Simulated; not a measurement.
# BaTe: simulated valence spectra at two photon energies

BaTe in the cubic space group Fm3̄m, with a = 6.820 Å. Calculated with the PBEsol functional and spin–orbit coupling (a plane-wave cutoff of 420 eV and 8 × 8 × 8 k-points); the density of states was taken on 12 × 12 × 12 k-points. Each shell's density of states is weighted with its atomic cross section and its angular factor (linearly polarised light, analyser at 30°) and broadened (Gaussian of 0.3 eV, Lorentzian of 0.1 eV growing by 0.08 eV per eV of depth).

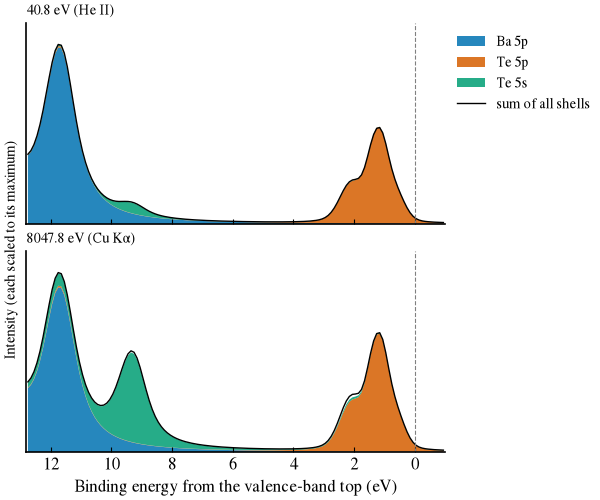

At 40.8 eV the plotted intensity is mainly Ba 5p (65 %) with Te 5p (31 %). At 8047.8 eV the plotted intensity is a mix of Ba 5p (45 %), Te 5p (28 %) and Te 5s (25 %). The share of Te 5s grows the most on going to the higher photon energy. Another strong line lies outside the plot: Ba 5p at 13.7 eV (with 40.8 eV photons).

The levels are Kohn–Sham ones, so measured peaks can lie elsewhere, and satellites and background are missing.

Cost of the run (SCF, bands and DOS, PBEsol, spin-orbit, BaTe, 2 atoms, k-mesh 8×8×8, cutoff 420 eV, dense mesh 12×12×12): 69 s of wall time on 2 threads of Arm Neoverse V2, shared host.
